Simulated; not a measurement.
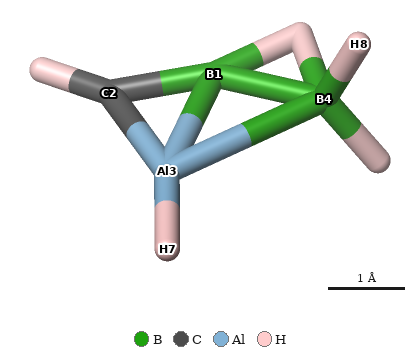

Fig. 1: The input geometry (stick view, seen at a tilt; atoms are numbered from 1 in the order of the input). Sticks mark near contacts. Bond lengths as drawn: Al–B 1.98 to 2.40 Å, Al–C 1.87 Å, Al–H 1.57 Å, B–B 1.64 Å, B–C 1.41 Å, B–H 1.20 to 1.39 Å and C–H 1.08 Å.

# CH₅AlB₂: single-point calculation

System: CH₅AlB₂.
Method: RKS B3LYP-D4/def2-TZVPP.

The geometry is a minimum found at another level. The geometry comes from this level: PBE0-D4/def2-TZVP.

**Input**
```yaml
crystal:
  periodic: [false, false, false]
  atoms:
    - {symbol: B, position_ang: [-0.687268, 0.333643, 0.196532]}
    - {symbol: C, position_ang: [-0.208065, 1.637116, 0.449103]}
    - {symbol: Al, position_ang: [1.256981, 0.582672, -0.057007]}
    - {symbol: B, position_ang: [-0.334946, -1.201930, -0.250300]}
    - {symbol: H, position_ang: [-1.565139, -0.649187, 0.090285]}
    - {symbol: H, position_ang: [-0.572296, 2.603992, 0.753736]}
    - {symbol: H, position_ang: [2.761333, 0.285323, -0.377452]}
    - {symbol: H, position_ang: [-0.485926, -1.545830, -1.388353]}
    - {symbol: H, position_ang: [-0.164664, -2.045799, 0.583445]}
basis:
  gaussian: {orbitals: def2-TZVPP}
hamiltonian: {xc: {name: B3LYP}, dispersion: d4}
```

Machine: 2 threads of Arm Neoverse V1, 95 GiB of memory available, shared host.

Command:
```bash
dft run in.yaml --threads 2 --pin off --events-out ev --progress --plain --max-ram 4352MiB
```

**The program's output**
```
Functional definition: B3LYP
  name "B3LYP"
  cite "Stephens, Devlin, Chabalowski & Frisch, J. Phys. Chem. 98, 11623 (1994) doi:10.1021/j100096a001"
  cite "Becke, Phys. Rev. A 38, 3098 (1988) doi:10.1103/PhysRevA.38.3098"
  cite "Lee, Yang & Parr, Phys. Rev. B 37, 785 (1988) doi:10.1103/PhysRevB.37.785"
  cite "Vosko, Wilk & Nusair, Can. J. Phys. 58, 1200 (1980) doi:10.1139/p80-159"
  parameter a0 = 0.2
  parameter ax = 0.72
  parameter ac = 0.81
  exchange = (1 - a0 - ax)*slater_x + ax*b88_x + a0*exact_x
  correlation = (1 - ac)*vwn_rpa_c + ac*lyp_c
1106 factors; their error is unknown
mean field evaluation 1: about -9056.6874 eV, gradient 6.5e1 eV
mean field evaluation 2: about -9025.9066 eV, gradient 1.1e2 eV
mean field evaluation 4: about -9067.6857 eV, gradient 8.9e0 eV
mean field evaluation 8: about -9067.9297 eV, gradient 2.8e-1 eV
mean field evaluation 16: about -9067.9327 eV, gradient 5.7e-5 eV
mean field -9067.93266477 eV, -333.2403789649 hartree, gradient 5.7e-5 eV, S^2 0.000000; 0 other end points of the search recorded, 0 dependent functions left out
reference -9067.93294390 eV, -333.2403892225 hartree; 17, 17 occupied and 188, 188 virtual orbitals, 1106 factors
Total energy: -9068.20937129 eV, -333.2505477417 hartree
```

**Results in brief**

| quantity | value |
| --- | --- |
| outcome | converged |
| total energy | −9068.2094 eV |
| mean-field energy | −9067.9329 eV |
| dispersion energy | −0.2764 eV |
| SCF solution under orbital rotations | stable |
| wall time | 3.4 s (CPU time 6.5 s) |
| peak memory | 0.31 GiB |
